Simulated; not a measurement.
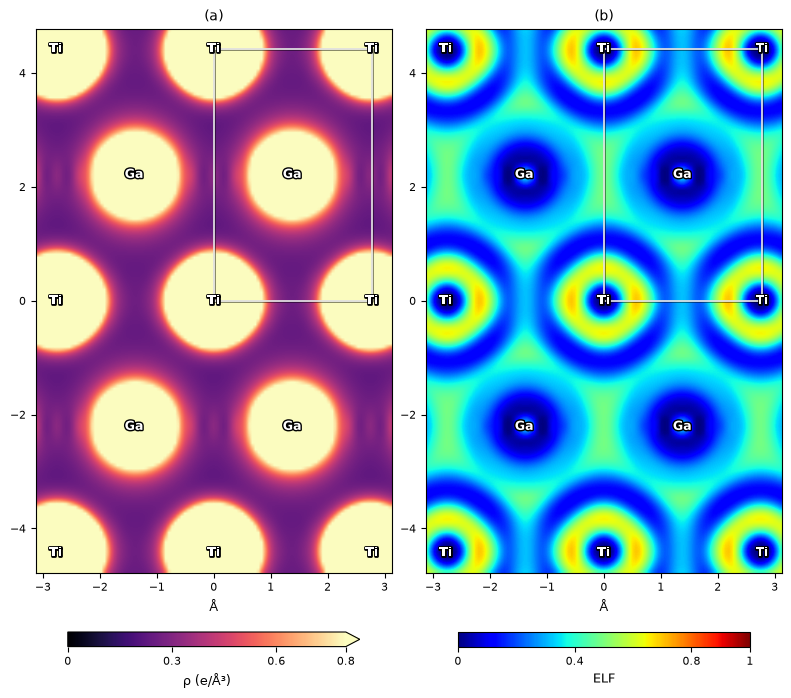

*TiGa. (a) valence charge density (pseudo); (b) ELF on the (101) plane of the conventional cell.*

Space group P4/mmm; a structure from a database of computed crystals, not necessarily the ambient phase; computed pressure about 22 GPa in this cell; computed without spin polarisation.

Level of theory: DFT PBEsol, scalar-relativistic, plane waves, PAW.

The density is the valence pseudo-density of a PAW calculation; it isn't the true density close to the nuclei.

Question: What do the fields say about this system?

Answer: The plane passes through Ti and Ga nuclei. Ti–Ga (2.61 Å): ρ is about 0.28 e/Å³ halfway; the ELF is about 0.25 at the midpoint (no shared electron pair shows on this line). Ti–Ti (2.78 Å): ρ is about 0.26 e/Å³ halfway; the ELF is about 0.30 at the midpoint. Ga–Ga (2.78 Å): ρ at the midpoint is about 0.32 e/Å³, with its minimum of 0.27 e/Å³ about 1.2 Å from Ga; the ELF is about 0.50 at the midpoint. Between the atoms the lowest density in this plane is 0.23 e/Å³. The features right at Ti lie inside the PAW spheres, where the map follows smoothed inner orbitals and isn't to be read closely.

The PBEsol single point behind this (2 atoms in its input) took 14 s of wall time on one thread of Arm Neoverse V1, with a peak memory of 0.44 GiB. Launch command: `dft run input.yaml --threads 1 --pin off --max-ram 2048MiB --backend cpu --events-out ev --progress --plain --runs-dir out`. The host was shared with other jobs. The program was a development build.
